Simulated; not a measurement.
# Run report: Li, single-point calculation

Li (R-3m, 3 atoms in the cell), computed with DFT PBE+D3(BJ), scalar-relativistic, plane waves, PAW, no spin polarisation.

The structure derives from an entry of the Crystallography Open Database. Figures and captions count atoms from 1; the log counts them from 0 in places.

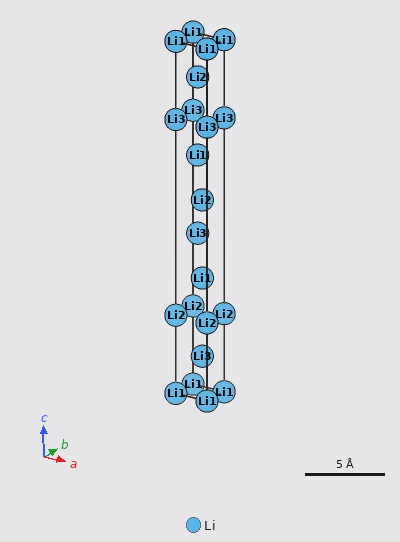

**Figure 1.** The structure as given in the input (spheres-only view of the cell 3 times as large as that of the calculation, set on its symmetry axes, seen slightly off an axis; atoms are numbered from 1 in the order of the input).

## Input file
```yaml
crystal:
  lattice:
    - [1.5504989657, 0.8951809952, 7.5883]
    - [-1.5504989657, 0.8951809952, 7.5883]
    - [0.0, -1.7903619905, 7.5883]
  atoms:
    - { symbol: Li, position: [0.0, 0.0, 0.0] }
    - { symbol: Li, position: [0.222, 0.222, 0.222] }
    - { symbol: Li, position: [0.778, 0.778, 0.778] }
basis:
  ecutwfc: 420
kpoints:
  mp_grid: { grid: [6, 6, 6] }
hamiltonian:
  xc: pbe
  dispersion: d3bj
scf:
  occupations: { method: gaussian, width: 0.1 }
output:
  forces: true
  stress: true
  eigenvalues: true
```

Machine: 1 thread of Intel Xeon @ 2.50GHz (Skylake/Cascade Lake), 64 GiB of memory available, shared host.

Launched with:
```bash
dft run input.yaml --threads 1 --pin off --max-ram 2560MiB --backend cpu --events-out ev --progress --plain --runs-dir out
```

## What the program printed
```
basis.fft_grid_basis auto: the FFT boxes are laid along the combinations [[1, 0, -1], [0, 1, -1], [0, 0, 1]] of the cell's own vectors, 3.101, 3.101 and 7.797 Å long. The dense box has 24×24×54 points. Along the cell's own vectors, as sized, it would have 54×54×54, 5.06 times as many. Of the 12 symmetry operations that the crystal satisfies within crystal.symmetry.tolerance (time reversal apart; of a slab, those that keep its plane) the dense box along the cell's own vectors carries 12, and the one as laid loses 8 of those. basis.fft_grid_basis: typed keeps the cell's own vectors: state it where this run's energies or levels are differenced outside the engine with another run's, or held beside a run that keeps those vectors.
Engine: dft, x86_64-unknown-linux-gnu
Pseudopotentials: kind: paw
Pseudopotential: Li, paw, valence charge 3, recommended cutoff 420 eV (normal), Li.paw
Functional definition: PBE
  parameter kappa = 0.804
  parameter beta = 0.06672455060314922
  exchange = pbe_x(kappa = kappa, mu = beta*pi^2/3)
  correlation = pbe_c(beta = beta)
Crystal: 3 atoms, lattice volume = 63.194 Å³
Basis set: ecut = 420 eV, 1231 PW (Γ), FFT grids on a1−a3, a2−a3, a3, exchange–correlation on 48×48×108 points (8 copies of the dense FFT grid, shifted against one another)
Bands: 9, of which v1, the nominal top of the filled ones, is band 5 counted from 1 (4 counted from 0)
Symmetry: 12 space group operations
Space group: R-3m (ITA 166), of the structure as read, at distance tolerance 4.0e-5 Å
k-points: 32 of 216
Non-local potential: Li, projectors of the file, l = 0: 3, l = 1: 2, l = 2: 1
PAW form: soft (Blöchl's): semilocal exchange-correlation on the pseudo side does not see the compensation charge
PAW one-centre angular grid: Li, 110 points (default); XC on 64 Gauss nodes
Initial density: superposition of atomic densities (neutral atoms: chi_scale 0, normalization atom), corrected by the library's trained network
Initial wavefunctions: pseudopotential atomic-orbital guess
Functional: x = pbe(κ = 0.804, μ = 0.2195149727645171), c = pbe(β = 0.06672455060314922)
SCF iter   1: F=—  HF=-614.517504 eV  |F-HF|=—  |Δ(HF+E_count)|=         —  Δρ=2.35e-4  dr2=9.32e-5  ethr=1.77e-3  ⟨swp⟩=4.2  Hψ=1717  notcnv=0
preconditioner: auto → none  [metal: Δε(μ)=0.043 eV  Ē_g=5.219 eV  σ=0.100 eV  W_gap=0.24  n_scr=4 (ndim 8)  ℏωp=8.1 eV  f_vac=0.000  D(μ)=1.79/eV (n_scr^D=4)  sad-step TF]
SCF iter   2: F=—  HF=-614.517369 eV  |F-HF|=—  |Δ(HF+E_count)|=   1.35e-4  Δρ=1.53e-4  dr2=2.96e-5  ethr=1.04e-6  ⟨swp⟩=1.3  Hψ=571  notcnv=0
SCF iter   3: F=—  HF=-614.517381 eV  |F-HF|=—  |Δ(HF+E_count)|=   1.13e-5  Δρ=6.93e-5  dr2=3.50e-5  ethr=3.29e-7  ⟨swp⟩=1.0  Hψ=280  notcnv=0
SCF iter   4: F=—  HF=-614.517377 eV  |F-HF|=—  |Δ(HF+E_count)|=   3.46e-6  Δρ=2.82e-5  dr2=4.33e-6  ethr=3.29e-7  ⟨swp⟩=1.0  Hψ=281  notcnv=0
SCF iter   5: F=—  HF=-614.517377 eV  |F-HF|=—  |Δ(HF+E_count)|=   5.22e-7  Δρ=9.50e-6  dr2=1.49e-7  ethr=4.81e-8  ⟨swp⟩=1.0  Hψ=280  notcnv=0
SCF iter   6: F=-614.517377 eV  HF=-614.517377 eV  |F-HF|=8.39e-10  |Δ(HF+E_count)|=   2.32e-8  Δρ=7.23e-7  dr2=1.27e-9  ethr=1.11e-9  ⟨swp⟩=3.5  Hψ=808  notcnv=0
SCF 1 converged in 6 iterations: F = -614.517377 eV  dr2 = 1.27e-9
  greatest PAW one-centre occupation: 1.000 electrons in one spin orbital (limit 2), on the Li atom at site 2 (counted from 0), in its partial waves of l = 0
SCF converged after 6 iterations
Free energy (F): -614.517377 eV
Harris-Foulkes:  -614.517377 eV  (|F-HF|=8.39e-10)
Internal energy: -614.508407 eV  (E = F + TS)
E sigma→0 (E₀):  -614.512892 eV
Entropy (-TS):   -0.008969 eV (-2.990 meV/atom)
Fermi energy:    0.830526 eV
--- Per-component energies (eV) ---
  E_band       = -275.346761
  E_kinetic    = 63.249021
  E_local      = -400.039789  (includes V_loc(G=0)·N_el)
  E_nonlocal   = -99.781266
  E_hartree    = 118.883145
  E_xc         = -30.018698
  E_vxc        = -38.635506  (∫ρ·V_xc dr)
  E_paw        = -63.019049  (= ΣΔE_a)
  E_vpaw       = -37.905561  (= ΣTr[D̂ρ^β])
  E_aug_tail   = 0.000032  (compensation charges beyond the density's cutoff)
  E_ewald      = -203.293668
  E_disp       = -0.488135  (pairwise vdW)
  E_smearing   = -0.008969  (= −TS)
  E_closure    = -0.000000  (closes the sum)
  Σ components = -614.517377   (vs F -614.517377, Δ=0.00e0)
--- Forces (eV/Å), atoms counted from 1 ---
  atom   1  Li    -0.00000000     0.00000000    -0.00000000
  atom   2  Li     0.00000000    -0.00000000     0.00589377
  atom   3  Li    -0.00000000     0.00000000    -0.00589377
  max |Σ_I F_I| component: 2.31e-18 eV/Å
--- Stress (GPa, compression-positive) ---
       -1.532422      -0.000000      -0.000000
       -0.000000      -1.532422       0.000000
       -0.000000       0.000000      -1.972709
  P = ⅓ Tr σ = -1.6792 GPa (-16.792 kbar)
--- Band table (eV; the first three rows and the last of 32) ---
  k-point 0: bands = ["-45.6808", "-45.6665", "-45.6610", "-2.6208", "-0.6803", "-0.6802", "6.4202", "6.4468", "13.3646"]
  k-point 1: bands = ["-45.6777", "-45.6641", "-45.6589", "-2.1783", "-0.4269", "-0.0014", "6.1956", "7.1485", "10.0926"]
  k-point 2: bands = ["-45.6715", "-45.6589", "-45.6550", "-0.8576", "0.6779", "1.5319", "5.0637", "6.4246", "8.0358"]
  k-point 31: bands = ["-45.6799", "-45.6690", "-45.6594", "-2.1304", "-2.1285", "0.9090", "3.6936", "11.1360", "11.1829"]
```

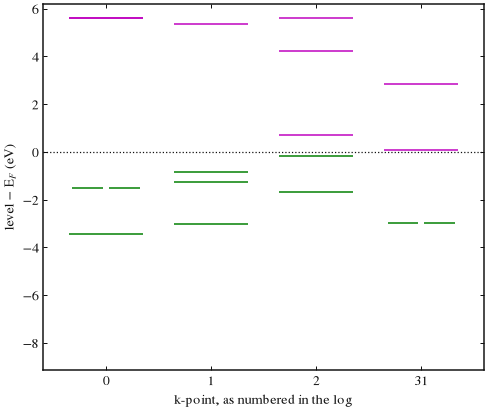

**Figure 2.** Kohn–Sham levels near the Fermi level (dotted) at the few k-points that the log prints; levels within 0.02 eV of each other stand side by side. The system is metallic on the full mesh.

## Key numbers

```json
{"quantity": "outcome", "value": "converged"}
{"quantity": "space group (tolerance 0.01 Å)", "value": "R-3m (166)"}
{"quantity": "electrons treated", "value": "9"}
{"quantity": "free energy", "value": "−614.5174 eV"}
{"quantity": "Fermi energy", "value": "0.831 eV"}
{"quantity": "gap on the k-point mesh", "value": "none (metallic)"}
{"quantity": "pressure", "value": "−1.68 GPa"}
{"quantity": "largest force (length of the vector)", "value": "0.006 eV/Å"}
{"quantity": "wall time", "value": "1.4 s"}
{"quantity": "peak memory", "value": "0.34 GiB"}
```
